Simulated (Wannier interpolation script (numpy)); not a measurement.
# Reading the Nernst effect of FeNi off its Hall curve

Tetrataenite (FeNi), tetragonal, space group P4/mmm (No. 123), with a = 2.533 Å and c = 3.582 Å. The run is a PBE calculation with spin–orbit coupling in the unnamed code; Wannier functions (5 × 5 × 3 k-points) carry it to the 105 × 105 × 63 points of the sum, with Fermi occupations at 300 K. The Hall and Nernst conductivities are counted along the magnetisation, which lies along the c axis.

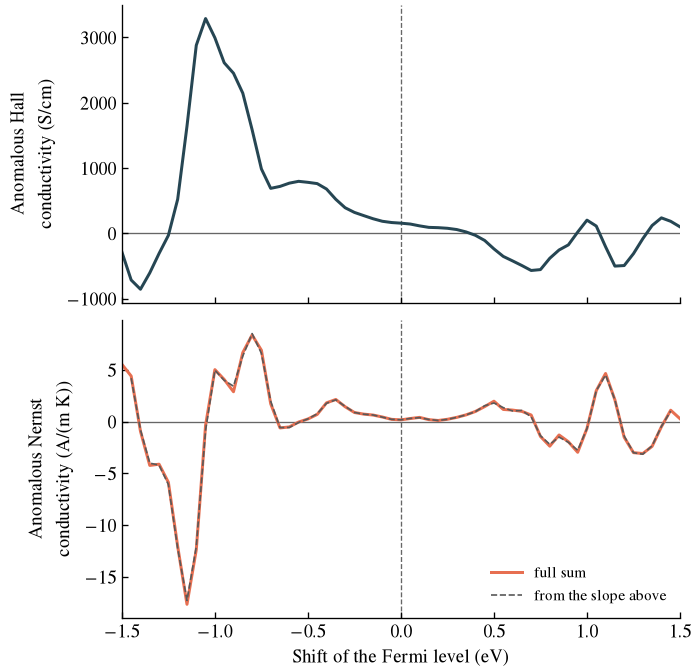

At the Fermi level the Hall conductivity is 155 S/cm and the Nernst conductivity 0.16 A/(m K). The dashed line is the Mott formula, α = −(π²/3)(k_B²T/e) dσ/dE, taken on the upper curve with its step of 0.05 eV. It gives 0.17 A/(m K) at zero shift, close to the full sum. The Nernst conductivity lies farthest from zero at −1.15 eV, with −17.66 A/(m K), where the Hall curve is steep. The bands are held fixed while the Fermi level moves. This is the intrinsic part alone; skew scattering and side jump are left out.

Run time: 1.7 min on 4 threads of Intel Xeon 6975P-C (Granite Rapids), shared host (Wannier interpolation script, sums over meshes up to 105×105×63, PBE, spin-orbit, FeNi, 2 atoms, k-mesh 5×5×3, cutoff 930 eV). The earlier runs whose files it reads are not counted.
